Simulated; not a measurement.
## Charge state −1 of N_i (void) in SrO (Fm-3m)

Aim: the structure, spin and electronic states of N_i (void) in SrO (Fm-3m) with charge −1. The model is a cell of 54 host atoms with 1 N put in.

Calculated with an electronic-structure code; plane-wave PAW DFT, r2SCAN; relaxation and single points of a defect supercell at fixed charge in a uniform background.

**1. Set-up**

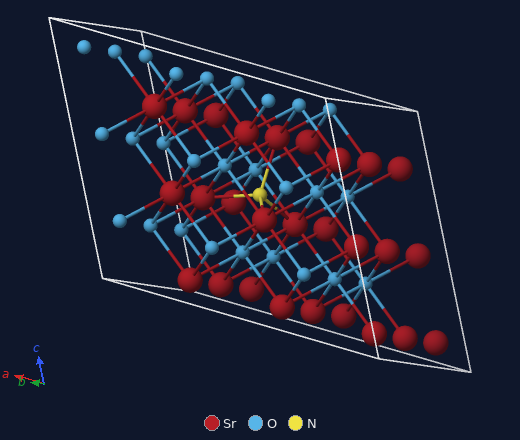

Start, viewed from a free direction; strontium red, oxygen blue, nitrogen yellow. Bonds to atoms that aren't drawn are left out.

The cell holds 55 atoms: 27 Sr, 27 O and 1 N. Cell: a = 10.947 Å, b = 10.947 Å, c = 10.947 Å, α = 60.0°, β = 60.0°, γ = 60.0°. It derives from SrO (space group Fm-3m). Nearest the centre at fractional (0.250, 0.250, 0.917): N55 at 0.00 Å, O26 at 2.23 Å, Sr1 at 2.23 Å, Sr11 at 2.23 Å, O20 at 2.23 Å, Sr23 at 2.23 Å, O8 at 2.23 Å, O30 at 2.23 Å. The cell carries charge −1.

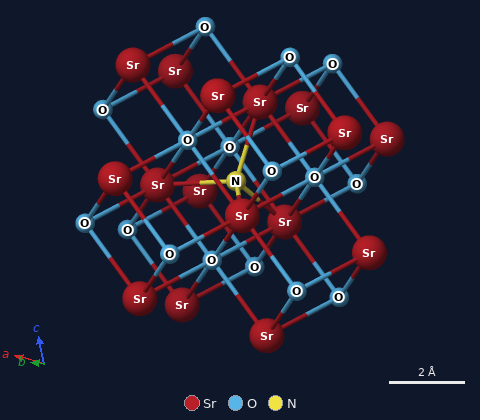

The atoms within 5 Å of the centre.

Coordinates:

```xyz
55
Lattice="0.0000 7.7404 7.7404 7.7404 0.0000 7.7404 7.7404 7.7404 0.0000" Properties=species:S:1:pos:R:3 pbc="T T T"
Sr    2.5801    2.5801    2.5801
O     0.0000    0.0000    0.0000
Sr    5.1603    5.1603    2.5801
O     2.5801    2.5801    0.0000
Sr    7.7404    7.7404    2.5801
O     5.1603    5.1603    0.0000
Sr    5.1603    2.5801    5.1603
O     2.5801    0.0000    2.5801
Sr    7.7404    5.1603    5.1603
O     5.1603    2.5801    2.5801
Sr   10.3205    7.7404    5.1603
O     7.7404    5.1603    2.5801
Sr    7.7404    2.5801    7.7404
O     5.1603    0.0000    5.1603
Sr   10.3205    5.1603    7.7404
O     7.7404    2.5801    5.1603
Sr   12.9007    7.7404    7.7404
O    10.3205    5.1603    5.1603
Sr    2.5801    5.1603    5.1603
O     0.0000    2.5801    2.5801
Sr    5.1603    7.7404    5.1603
O     2.5801    5.1603    2.5801
Sr    7.7404   10.3205    5.1603
O     5.1603    7.7404    2.5801
Sr    5.1603    5.1603    7.7404
O     2.5801    2.5801    5.1603
Sr    7.7404    7.7404    7.7404
O     5.1603    5.1603    5.1603
Sr   10.3205   10.3205    7.7404
O     7.7404    7.7404    5.1603
Sr    7.7404    5.1603   10.3205
O     5.1603    2.5801    7.7404
Sr   10.3205    7.7404   10.3205
O     7.7404    5.1603    7.7404
Sr   12.9007   10.3205   10.3205
O    10.3205    7.7404    7.7404
Sr    2.5801    7.7404    7.7404
O     0.0000    5.1603    5.1603
Sr    5.1603   10.3205    7.7404
O     2.5801    7.7404    5.1603
Sr    7.7404   12.9007    7.7404
O     5.1603   10.3205    5.1603
Sr    5.1603    7.7404   10.3205
O     2.5801    5.1603    7.7404
Sr    7.7404   10.3205   10.3205
O     5.1603    7.7404    7.7404
Sr   10.3205   12.9007   10.3205
O     7.7404   10.3205    7.7404
Sr    7.7404    7.7404   12.9007
O     5.1603    5.1603   10.3205
Sr   10.3205   10.3205   12.9007
O     7.7404    7.7404   10.3205
Sr   12.9007   12.9007   12.9007
O    10.3205   10.3205   10.3205
N     9.0305    9.0305    3.8702
```

Screening for the image-charge correction: ε∞ = 3.86, ε0 = 21.43, computed on the host (DFPT, PBEsol, on the r2SCAN cell), and a cell off the functional's own equilibrium shifts the ionic part.

The cell's shortest repeat is 10.9 Å.

**2. Relaxing the atoms, r2SCAN**

Each atom starts 0.05 Å or so off its site in a random direction: a symmetric start keeps its symmetry, and would miss off-centre moves and Jahn–Teller distortions. Forces are taken at one point at (¼, ¼, ¼). The cell holds 1 electron more than the neutral one, with a uniform background that keeps it neutral on the whole.

A first try with fixed occupations did not converge (80 cycles in all, 92 s). This run has a Fermi–Dirac width of 0.01 eV.

Input file qm1.relax_smeared/input.yaml:

```yaml
crystal:
  lattice:
    - [0.0, 2.58013597, 2.58013597]
    - [2.58013597, 0.0, 2.58013597]
    - [2.58013597, 2.58013597, 0.0]
  atoms:
    - { symbol: Sr, position: [0.5, 0.5, 0.5] }
    - { symbol: O, position: [0.0, 0.0, 0.0] }
  supercell: [3, 3, 3]
  defects: [{ interstitial: { symbol: "N", position: [0.25, 0.25, 0.916667] } }]
total_charge: -1
basis:
  ecutwfc: 500
  xc_grid: 2
hamiltonian:
  xc: r2scan
  pseudopotentials: { kind: paw, paw: { folder: soft_1 } }
kpoints:
  mp_grid: { grid: [1, 1, 1], shift: [0.25, 0.25, 0.25] }
scf:
  occupations: { method: fermi_dirac, width: 0.01 }
  max_iter: 80
output:
  forces: true
  charged_corrections: { epsilon: 3.86, static_epsilon: 21.43 }
relax:
  f_tol: 0.02
  max_steps: 80
  random_displacement: { amplitude: 0.05, seed: 3368 }
checkpoint:
  write: "../qm1.relax_smeared.run"
  compress: false
  write_wavefunctions: true
  write_every: 100000
```

Run with:

```bash
> dft run input.yaml --threads 4 --pin off --max-ram 15073MiB --backend cpu --events-out ev --progress --plain --runs-dir out
```

Numbers of over 12 decimals in the logs are rounded to 6 here.

The log of the run:

```text
[... repeated set-up lines and file paths are left out, and long positions are rounded to six places ...]
Engine: dft, aarch64-unknown-linux-gnu
Pseudopotentials: kind: paw
Pseudopotential: Sr, paw, valence charge 10, recommended cutoff 500 eV (meta_gga), soft_1/Sr.paw
Pseudopotential: O, paw, valence charge 6, recommended cutoff 500 eV (meta_gga), soft_1/O.paw
Pseudopotential: N, paw, valence charge 5, recommended cutoff 500 eV (meta_gga), soft_1/N.paw
Functional definition: r2SCAN
  parameter k0 = 0.174
  parameter k1 = 0.065
  parameter a1 = 4.9479
  exchange = r2scan_x(k0 = k0, k1 = k1, a1 = a1)
  correlation = r2scan_c
Crystal: 55 atoms, lattice volume = 927.516 Å³
Basis set: ecut = 500 eV, 23505 PW (Γ), exchange–correlation on 160×160×160 points (8 copies of the dense FFT grid, shifted against one another)
Bands: 274, of which v1, the nominal top of the filled ones, is band 219 counted from 1 (218 counted from 0)
Symmetry: 1 space group operations
k-points: 1
Non-local potential: Sr, projectors of the file, l = 0: 3, l = 1: 2, l = 2: 2
Non-local potential: O, projectors of the file, l = 0: 2, l = 1: 2, l = 2: 1
Non-local potential: N, projectors of the file, l = 0: 2, l = 1: 2, l = 2: 1
PAW form: soft (Blöchl's): semilocal exchange-correlation on the pseudo side does not see the compensation charge
PAW frozen core: Sr, regenerated for the run's functional (the file was generated under x = pbe(κ = 0.804, μ = 0.219515), c = pbe(β = 0.066725))
PAW frozen core: O, regenerated for the run's functional (the file was generated under x = pbe(κ = 0.804, μ = 0.219515), c = pbe(β = 0.066725))
PAW frozen core: N, regenerated for the run's functional (the file was generated under x = pbe(κ = 0.804, μ = 0.219515), c = pbe(β = 0.066725))
PAW one-centre angular grid: Sr, 302 points (default); XC on 160 Gauss nodes
PAW one-centre angular grid: O, 302 points (default); XC on 160 Gauss nodes
PAW one-centre angular grid: N, 302 points (default); XC on 160 Gauss nodes
Initial density: superposition of atomic densities (chi_scale 0.1, normalization cell, long waves kept (reshape's long-wave potential 0.17 eV rms))
Initial wavefunctions: pseudopotential atomic-orbital guess
Functional: x = r2scan, c = r2scan; τ floored in thin density (d = 2e-4 eV/Å³)
SCF iter   1: F=—  HF=-111798.109773 eV  |F-HF|=—  |Δ(HF+E_count)|=         —  Δρ=8.29e-2  dr2=5.32e1  dr2_τ=2.55e0  ethr=3.10e-3  ⟨swp⟩=10.0  Hψ=1510  notcnv=0  defer=44
preconditioner: auto → Resta (q_TF=auto, 2.408 Å⁻¹)  ε∞=3.4  [insulator: Δε(μ)=0.094 eV  Ē_g=15.313 eV  σ=0.010 eV  W_gap=0.98  n_scr=228 (ndim 8)  ℏωp=23.9 eV  f_vac=0.000  D(μ)=3.63/eV (n_scr^D=14)  ε∞_Penn≈3.4]
SCF iter   2: F=—  HF=-111796.806985 eV  |F-HF|=—  |Δ(HF+E_count)|=    1.30e0  Δρ=4.41e-2  dr2=1.80e1  dr2_τ=2.51e0  ethr=3.10e-3  ⟨swp⟩=4.0  Hψ=609  notcnv=0  defer=47
SCF iter   3: F=—  HF=-111795.353429 eV  |F-HF|=—  |Δ(HF+E_count)|=    1.45e0  Δρ=2.57e-2  dr2=5.00e0  dr2_τ=2.84e-1  ethr=3.10e-3  ⟨swp⟩=2.0  Hψ=493  notcnv=0  defer=47
SCF iter   4: F=—  HF=-111796.389872 eV  |F-HF|=—  |Δ(HF+E_count)|=    1.04e0  Δρ=2.84e-2  dr2=5.66e0  dr2_τ=3.84e-1  ethr=1.14e-3  ⟨swp⟩=3.0  Hψ=410  notcnv=0  defer=47
SCF iter   5: F=—  HF=-111796.416699 eV  |F-HF|=—  |Δ(HF+E_count)|=   2.68e-2  Δρ=2.93e-2  dr2=4.40e0  dr2_τ=2.65e-1  ethr=1.14e-3  ⟨swp⟩=3.0  Hψ=320  notcnv=0  defer=47
SCF iter   6: F=—  HF=-111796.212040 eV  |F-HF|=—  |Δ(HF+E_count)|=   2.05e-1  Δρ=1.37e-2  dr2=1.13e0  dr2_τ=9.23e-2  ethr=1.01e-3  ⟨swp⟩=2.0  Hψ=317  notcnv=0  defer=47
SCF iter   7: F=—  HF=-111796.306278 eV  |F-HF|=—  |Δ(HF+E_count)|=   9.42e-2  Δρ=2.11e-2  dr2=2.33e0  dr2_τ=1.39e-1  ethr=2.57e-4  ⟨swp⟩=2.0  Hψ=319  notcnv=0  defer=47
SCF iter   8: F=—  HF=-111796.209510 eV  |F-HF|=—  |Δ(HF+E_count)|=   9.68e-2  Δρ=1.72e-2  dr2=1.37e0  dr2_τ=5.91e-2  ethr=2.57e-4  ⟨swp⟩=2.0  Hψ=254  notcnv=0  defer=47
SCF iter   9: F=—  HF=-111796.177557 eV  |F-HF|=—  |Δ(HF+E_count)|=   3.20e-2  Δρ=4.91e-3  dr2=1.08e-1  dr2_τ=9.08e-3  ethr=2.57e-4  ⟨swp⟩=1.0  Hψ=316  notcnv=0  defer=47
SCF iter  10: F=—  HF=-111796.188659 eV  |F-HF|=—  |Δ(HF+E_count)|=   1.11e-2  Δρ=9.37e-3  dr2=3.99e-1  dr2_τ=1.61e-2  ethr=2.47e-5  ⟨swp⟩=2.0  Hψ=319  notcnv=0  defer=47
SCF iter  11: F=—  HF=-111796.181271 eV  |F-HF|=—  |Δ(HF+E_count)|=   7.39e-3  Δρ=3.63e-3  dr2=6.63e-2  dr2_τ=1.56e-3  ethr=2.47e-5  ⟨swp⟩=1.0  Hψ=227  notcnv=0  defer=47
SCF iter  12: F=—  HF=-111796.181936 eV  |F-HF|=—  |Δ(HF+E_count)|=   6.65e-4  Δρ=3.52e-3  dr2=5.58e-2  dr2_τ=2.61e-3  ethr=1.51e-5  ⟨swp⟩=2.0  Hψ=236  notcnv=0  defer=47
SCF iter  13: F=—  HF=-111796.181467 eV  |F-HF|=—  |Δ(HF+E_count)|=   4.69e-4  Δρ=2.09e-3  dr2=2.03e-2  dr2_τ=5.79e-4  ethr=1.27e-5  ⟨swp⟩=1.0  Hψ=227  notcnv=0  defer=47
SCF iter  14: F=—  HF=-111796.181221 eV  |F-HF|=—  |Δ(HF+E_count)|=   2.46e-4  Δρ=5.98e-4  dr2=1.41e-3  dr2_τ=4.96e-5  ethr=4.63e-6  ⟨swp⟩=1.0  Hψ=227  notcnv=0  defer=47
SCF iter  15: F=—  HF=-111796.183059 eV  |F-HF|=—  |Δ(HF+E_count)|=   1.84e-3  Δρ=6.87e-4  dr2=2.30e-3  dr2_τ=1.08e-4  ethr=3.21e-7  ⟨swp⟩=2.0  Hψ=230  notcnv=0  defer=47
SCF iter  16: F=—  HF=-111796.183012 eV  |F-HF|=—  |Δ(HF+E_count)|=   4.79e-5  Δρ=3.43e-4  dr2=5.80e-4  dr2_τ=2.53e-5  ethr=3.21e-7  ⟨swp⟩=1.0  Hψ=227  notcnv=0  defer=47
SCF iter  17: F=—  HF=-111796.183006 eV  |F-HF|=—  |Δ(HF+E_count)|=   5.30e-6  Δρ=1.26e-4  dr2=6.66e-5  dr2_τ=3.96e-6  ethr=1.32e-7  ⟨swp⟩=1.0  Hψ=227  notcnv=0  defer=47
SCF iter  18: F=—  HF=-111796.183006 eV  |F-HF|=—  |Δ(HF+E_count)|=   5.76e-7  Δρ=6.18e-5  dr2=1.84e-5  dr2_τ=4.15e-7  ethr=1.52e-8  ⟨swp⟩=1.0  Hψ=227  notcnv=0  defer=47
SCF iter  19: F=-111796.183003 eV  HF=-111796.183006 eV  |F-HF|=2.63e-6  |Δ(HF+E_count)|=   9.70e-8  Δρ=3.60e-5  dr2=5.48e-6  dr2_τ=1.61e-7  ethr=2.28e-9  ⟨swp⟩=4.0  Hψ=698  notcnv=0
SCF 1 converged in 19 iterations: F = -111796.183003 eV  dr2 = 5.48e-6
  greatest PAW one-centre occupation: 0.989 electrons in one spin orbital (limit 2), on the Sr atom at site 34 (counted from 0), in its partial waves of l = 0
relax step   1: F+E_penalty+E_count = -111796.18300318 eV  Δ(F+E_penalty+E_count) = +0.000e0 eV  max|allowed force component| = 2.050e0 eV/Å  Δτ_max = 0.0000 Å  (19 SCF iters, dr2 threshold 1.00e-5 eV, accepted)
[... the SCF cycles and remarks between the steps are left out from here to the last step ...]
relax step   2: F+E_penalty+E_count = -111797.96626825 eV  Δ(F+E_penalty+E_count) = -1.783e0 eV  max|allowed force component| = 1.470e0 eV/Å  Δτ_max = 0.1950 Å  (13 SCF iters, dr2 threshold 1.00e-4 eV, accepted)
[...]
relax step   8: F+E_penalty+E_count = -111800.67772257 eV  Δ(F+E_penalty+E_count) = -2.885e-1 eV  max|allowed force component| = 1.053e0 eV/Å  Δτ_max = 0.1956 Å  (7 SCF iters, dr2 threshold 1.00e-4 eV, accepted)
relax step   9: F+E_penalty+E_count = -111800.97788946 eV  Δ(F+E_penalty+E_count) = -3.002e-1 eV  max|allowed force component| = 1.002e0 eV/Å  Δτ_max = 0.1971 Å  (6 SCF iters, dr2 threshold 1.00e-4 eV, accepted)
relax step  10: F+E_penalty+E_count = -111801.19669428 eV  Δ(F+E_penalty+E_count) = -2.188e-1 eV  max|allowed force component| = 7.097e-1 eV/Å  Δτ_max = 0.1948 Å  (7 SCF iters, dr2 threshold 1.00e-4 eV, accepted)
relax step  11: F+E_penalty+E_count = -111801.37314982 eV  Δ(F+E_penalty+E_count) = -1.765e-1 eV  max|allowed force component| = 5.785e-1 eV/Å  Δτ_max = 0.2000 Å  (6 SCF iters, dr2 threshold 1.00e-4 eV, accepted)
relax step  12: F+E_penalty+E_count = -111801.56609626 eV  Δ(F+E_penalty+E_count) = -1.929e-1 eV  max|allowed force component| = 3.869e-1 eV/Å  Δτ_max = 0.1944 Å  (6 SCF iters, dr2 threshold 1.00e-4 eV, accepted)
relax step  13: F+E_penalty+E_count = -111801.77476322 eV  Δ(F+E_penalty+E_count) = -2.087e-1 eV  max|allowed force component| = 5.642e-1 eV/Å  Δτ_max = 0.2000 Å  (6 SCF iters, dr2 threshold 6.69e-5 eV, accepted)
relax step  14: F+E_penalty+E_count = -111801.97289187 eV  Δ(F+E_penalty+E_count) = -1.981e-1 eV  max|allowed force component| = 9.023e-1 eV/Å  Δτ_max = 0.1950 Å  (6 SCF iters, dr2 threshold 1.00e-4 eV, accepted)
relax step  15: F+E_penalty+E_count = -111802.23684138 eV  Δ(F+E_penalty+E_count) = -2.639e-1 eV  max|allowed force component| = 8.051e-1 eV/Å  Δτ_max = 0.2000 Å  (6 SCF iters, dr2 threshold 1.00e-4 eV, accepted)
relax step  16: F+E_penalty+E_count = -111802.40728679 eV  Δ(F+E_penalty+E_count) = -1.704e-1 eV  max|allowed force component| = 8.261e-1 eV/Å  Δτ_max = 0.1921 Å  (6 SCF iters, dr2 threshold 1.00e-4 eV, accepted)
relax step  17: F+E_penalty+E_count = -111802.55064347 eV  Δ(F+E_penalty+E_count) = -1.434e-1 eV  max|allowed force component| = 1.484e-1 eV/Å  Δτ_max = 0.2000 Å  (6 SCF iters, dr2 threshold 1.00e-4 eV, accepted)
relax step  18: F+E_penalty+E_count = -111802.55506149 eV  Δ(F+E_penalty+E_count) = -4.418e-3 eV  max|allowed force component| = 1.682e-2 eV/Å  Δτ_max = 0.0303 Å  (6 SCF iters, dr2 threshold 1.38e-6 eV, accepted)
iter 1 solved again at ethr=1.65e-10 eV; its pass at ethr=3.10e-3 eV (dr2=7.23e-7 eV) is discarded
SCF iter   1: F=—  HF=-111802.555062 eV  |F-HF|=—  |Δ(HF+E_count)|=         —  Δρ=9.73e-6  dr2=7.23e-7  dr2_τ=1.02e-7  ethr=1.65e-10  ⟨swp⟩=1.0  Hψ=764  notcnv=0  defer=48
SCF iter   2: F=-111802.555062 eV  HF=-111802.555062 eV  |F-HF|=4.95e-10  |Δ(HF+E_count)|=   7.84e-8  Δρ=3.36e-6  dr2=7.57e-8  dr2_τ=2.94e-8  ethr=2.28e-11  ⟨swp⟩=4.0  Hψ=1151  notcnv=0
SCF 19 converged in 2 iterations: F = -111802.555062 eV  dr2 = 7.57e-8
relax step  19: F+E_penalty+E_count = -111802.55506187 eV  Δ(F+E_penalty+E_count) = -3.744e-7 eV  max|allowed force component| = 1.692e-2 eV/Å  Δτ_max = 0.0000 Å  (2 SCF iters, accepted)
NSCF: frozen V_eff on 1 k-points
the band table was solved once a step of the walk had ended and its energy, with any forces and stress, was formed, with the checks that follow a solve (1323 applications of the Hamiltonian). They found nothing against the state; [...]
iter 1 solved again at ethr=1.73e-11 eV; its pass at ethr=3.10e-3 eV (dr2=7.58e-8 eV) is discarded
SCF iter   1: F=—  HF=-111802.555062 eV  |F-HF|=—  |Δ(HF+E_count)|=         —  Δρ=3.36e-6  dr2=7.57e-8  dr2_τ=2.94e-8  ethr=1.73e-11  ⟨swp⟩=1.0  Hψ=764  notcnv=0
SCF iter   2: F=-111802.555062 eV  HF=-111802.555062 eV  |F-HF|=1.09e-8  |Δ(HF+E_count)|=   1.42e-8  Δρ=1.67e-6  dr2=1.86e-8  dr2_τ=2.47e-9  ethr=1.73e-11  ⟨swp⟩=5.0  Hψ=854  notcnv=0
SCF 20 converged in 2 iterations: F = -111802.555062 eV  dr2 = 1.86e-8
NSCF: frozen V_eff on 1 k-points
the band table was solved once a step of the walk had ended and its energy, with any forces and stress, was formed, with the checks that follow a solve (975 applications of the Hamiltonian). They found nothing against the state; [...]
SCF converged after 2 iterations
Free energy (F): -111802.555062 eV
Harris-Foulkes:  -111802.555062 eV  (|F-HF|=1.09e-8)
Internal energy: -111802.555062 eV  (E = F + TS)
E sigma→0 (E₀):  -111802.555062 eV
Fermi energy:    10.442609 eV
--- Per-component energies (eV) ---
  E_band       = -1883.702340
  E_kinetic    = 11107.307910
  E_local      = -24159.161980  (includes V_loc(G=0)·N_el)
  E_nonlocal   = 7713.984393
  E_hartree    = 6484.728666
  E_xc         = -6499.469436
  E_vxc        = -7547.651103  (∫ρ·V_xc dr)
  E_paw        = -77791.159989  (= ΣΔE_a)
  E_vpaw       = -2399.929080  (= ΣTr[D̂ρ^β])
  E_aug_tail   = 0.007339  (compensation charges beyond the density's cutoff)
  E_vtau       = 432.282656  (kinetic-family band-sum trace: ∫τ·v_τ [+ j·A + Jᵃ·Aᵃ] dr)
  E_ewald      = -28653.957012
  E_core_change = -4.834953  (= ΣΔE_core)
  E_smearing   = -0.000000  (= −TS)
  E_closure    = -0.000000  (closes the sum)
  E_deformation_potential = -18.699717  (in the stress; not in F)
  Σ components = -111802.555062   (vs F -111802.555062, Δ=0.00e0)
--- Forces (eV/Å), atoms counted from 1 ---
  atom   1  Sr     0.01674260    -0.00981217    -0.00155382
  atom   2  O     -0.00851783    -0.00187112     0.00189713
  [... 2 atoms left out ...]
  atom   5  Sr    -0.00305325    -0.00880496     0.00167129
  [... 2 atoms left out ...]
  atom   8  O     -0.01251587    -0.00514105    -0.00081374
  [... 1 atom left out ...]
  atom  10  O      0.00022533     0.01050965    -0.00162825
  atom  11  Sr     0.00586979     0.00014309     0.00002949
  [... 8 atoms left out ...]
  atom  20  O     -0.00656954    -0.01097682     0.00308580
  [... 2 atoms left out ...]
  atom  23  Sr     0.00033456    -0.00089652     0.01167333
  [... 2 atoms left out ...]
  atom  26  O     -0.01140330     0.00435263     0.00109645
  [... 3 atoms left out ...]
  atom  30  O     -0.00854093     0.00484542    -0.00231225
  [... 24 atoms left out ...]
  atom  55  N     -0.00145451     0.01173111    -0.00223376
  max |Σ_I F_I| component: 1.19e-2 eV/Å
--- Charged-cell corrections in eV (Makov–Payne, q = -1.000 e, ε = 21.430) ---
  F (periodic)     = -111802.555062  (uncorrected; the corrections below are reported, never added to it)
  E_corr1          = +0.099502  (monopole, q²α_M/2εL)
  F Makov-Payne    = -111802.455560  (F + E_corr1; no measured alignment; for a localised charge, not one spread in a band: unchecked)
  no potential alignment in this run, which stands beside a crystal: run the host's input off dft write-host-input, and read the two finished runs by dft place-levels (neither reads a slab, a wire or a sheet, whose cell leaves a vacuum)
--- Band table (eV) ---
  k-point 0: bands = ["-25.8117", "-25.7722", "-25.7470", "-25.7373", [... 266 left out ...] "15.6464", "15.8136", "15.8240", "15.9869"]
--- Relaxed structure (19 steps of the walk, 19 accepted, 0 SCFs on fresh bases) ---
  F+E_penalty+E_count = -111802.55506187 eV   max|allowed force component| = 1.692e-2 eV/Å
  atoms:
    - { symbol: Sr, position: [0.172456, 0.164363, 0.158106] }
    - { symbol: O, position: [-0.011288, 0.006666, -0.004363] }
    [... 2 atoms left out ...]
    - { symbol: Sr, position: [0.147319, 0.189385, 0.813128] }
    [... 2 atoms left out ...]
    - { symbol: O, position: [-0.011238, 0.348001, -0.004426] }
    [... 1 atom left out ...]
    - { symbol: O, position: [0.001367, 0.335378, 0.328372] }
    - { symbol: Sr, position: [0.165481, 0.501466, 0.830927] }
    [... 8 atoms left out ...]
    - { symbol: O, position: [0.379412, -0.042958, 0.044906] }
    [... 2 atoms left out ...]
    - { symbol: Sr, position: [0.492550, 0.164483, 0.837753] }
    [... 2 atoms left out ...]
    - { symbol: O, position: [0.332885, 0.337053, -0.001418] }
    [... 3 atoms left out ...]
    - { symbol: O, position: [0.329938, 0.348059, 0.654232] }
    [... 24 atoms left out ...]
    - { symbol: N, position: [0.288228, 0.048612, 0.953662] }
```

Elapsed: 6.2 min, on 4 threads of Arm Neoverse V2, shared host; peak memory 2.3 GiB; 24 min of CPU time.

[end of part 1 of 2]

[Logs are printed without paths, hosts, clocks, repeated set-up lines and the standing remarks that a program may print on its own settings, such as how far it seeks lower states.]

[Hosts, paths, dates, database ids (printed as entryN), source tags and the programs' standing remarks are cut or masked in the printed files.]

[A defect's name tells the site on which it was built; relaxed atoms can leave that site.]

[For some hosts the program warned that the k-mesh of the response run may be too coarse for force constants and the static dielectric constant; such warnings are not shown here.]
